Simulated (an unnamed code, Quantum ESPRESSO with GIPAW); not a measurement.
# How the field shapes the ³⁹K line of K₂GeF₆

K₂GeF₆ (space group P6₃mc, No. 186). Shieldings were computed by the GIPAW method with PBEsol in Quantum ESPRESSO, after the atoms had been relaxed in the given cell. The field gradients at the nuclei come from a PBEsol calculation by the unnamed code on the same atoms. ³⁹K has spin 3/2. Drawn is its central transition under fast spinning, to second order in the quadrupolar coupling, with 1.8 ppm of broadening; dotted lines mark the isotropic shifts.

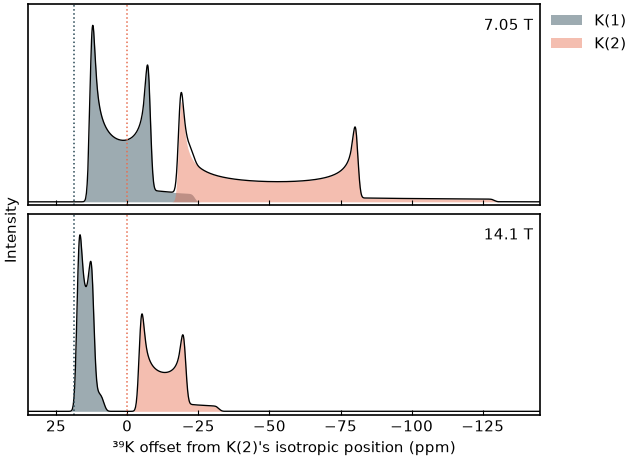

| site | neighbours | atoms in the computed cell | offset (ppm) | C_Q (MHz) | η |
| --- | --- | --- | --- | --- | --- |
| K(1) | 12 F at 2.80 to 2.88 Å | 2 | 18.8 | 0.37 | 0.00 |
| K(2) | 12 F at 2.77 to 3.04 Å | 2 | 0.0 | 0.64 | 0.00 |

The steps and horns of the line aren't separate sites; they belong to crystallites turned differently against the field. The second-order effect pulls the line to the right of its isotropic position, the centre of gravity of K(2) by 51.6 ppm at 7.05 T and by 12.9 ppm at 14.1 T. In ppm it falls with the square of the field, so the width shrinks by the same factor, 4.0. K(2) has the larger coupling and therefore the broader line of the two. Whether K₂GeF₆ takes this structure at room conditions isn't tested here.

Measured cost of this study's runs, whether or not they are used above (PBEsol, K2GeF6, 18 atoms), on shared hosts:

| program | run | k-mesh | cutoff | hardware | wall time |
| --- | --- | --- | --- | --- | --- |
| unnamed code | SCF and fields at the nuclei | 4×4×2 | 420 eV | 4 threads of Arm Neoverse V1 | 6 s |

Each time is that of one step. Some steps read the files of earlier runs, which need not all be listed here.

[This study's Quantum ESPRESSO runs used a patched development version (8.0dev).]
